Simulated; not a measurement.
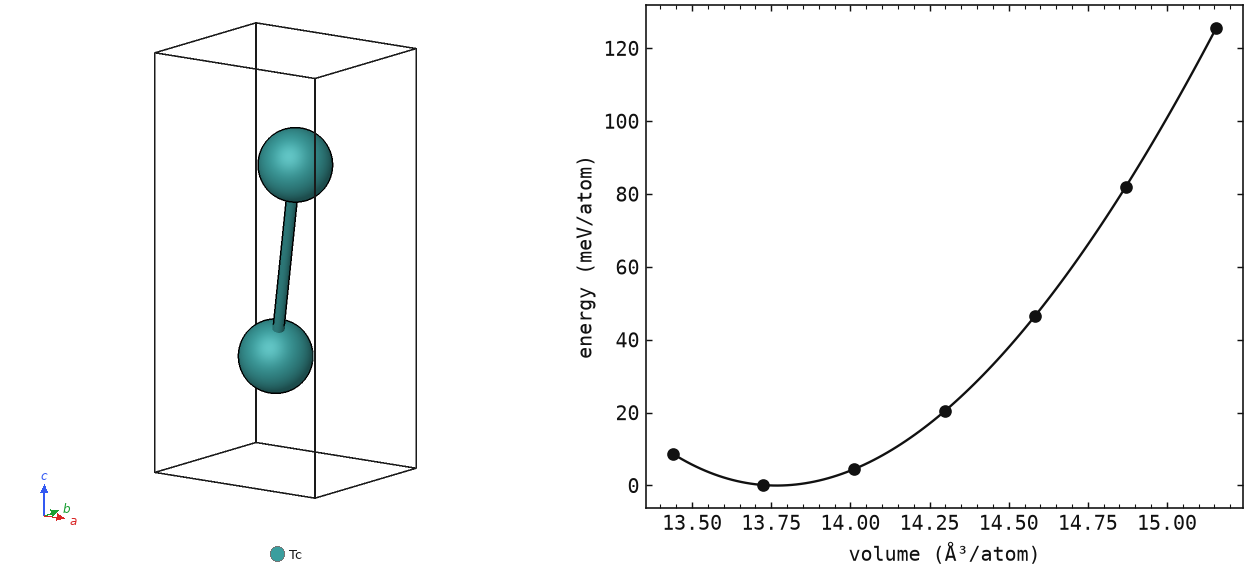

The figure shows the energy against volume for Tc, space group P6_3/mmc (No. 194). The conventional cell is drawn beside the plot.

Starting cell:
```cif
data_structure
_symmetry_space_group_name_H-M 'P 1'
_symmetry_Int_Tables_number 1
_cell_length_a 2.7400
_cell_length_b 2.7400
_cell_length_c 4.3980
_cell_angle_alpha 90.000
_cell_angle_beta 90.000
_cell_angle_gamma 120.000
_cell_volume 28.59
loop_
_atom_site_label
_atom_site_type_symbol
_atom_site_fract_x
_atom_site_fract_y
_atom_site_fract_z
_atom_site_occupancy
Tc1 Tc 0.66667 0.33333 0.75000 1
Tc2 Tc 0.33333 0.66667 0.25000 1
```

Method: all-electron LAPW DFT, no spin polarisation; energies at scaled volumes of the given cell, shape and fractions fixed, counted from the fit's minimum, third-order Birch-Murnaghan fit. Level: LDA.

k mesh 11×11×6; occupations Fermi–Dirac; smearing width 0.05 eV; potentials all electron LAPW, scalar relativistic; program settings basis error eV/atom 0.001.

This calculation gives: equilibrium volume 13.77 Å³/atom and bulk modulus 342 GPa.

Now the level changes from LDA to r2SCAN. Predict the effect.

The equilibrium volume rises from 13.77 to 14.20 Å³/atom (+3.1 %) and the bulk modulus falls from 342 to 319 GPa (−6.7 %).

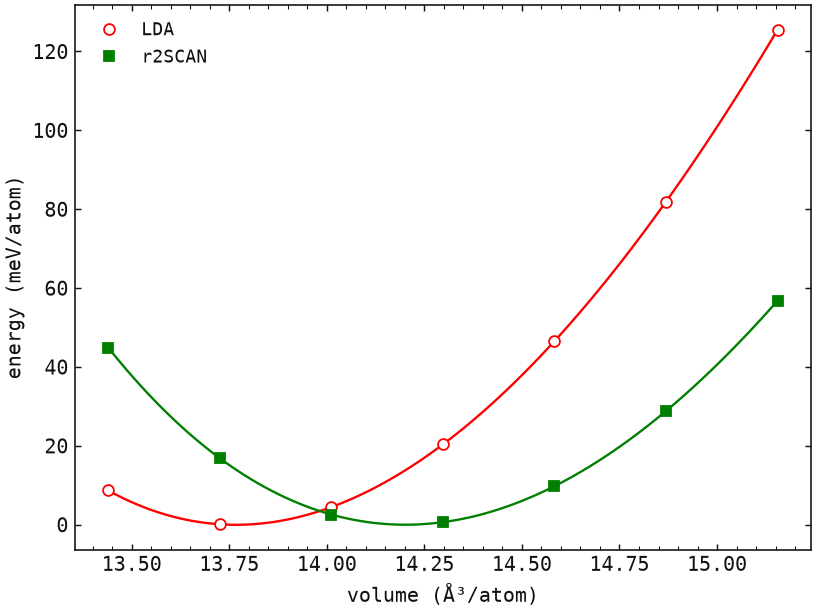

The two results together.

For both, limits of the calculation: shape and atomic fractions are frozen while scaling, which makes layered, chain and framework solids too stiff.

V0 and the bulk modulus come from third-order Birch–Murnaghan fits.

Wall times with 2 atoms in the input: LDA equation of state, 73 s; r2SCAN equation of state, 92 s. They ran on one thread of Intel Xeon 6975P-C (Granite Rapids). This isn't a like-for-like benchmark. The hosts were shared with other jobs. The program was a development build.
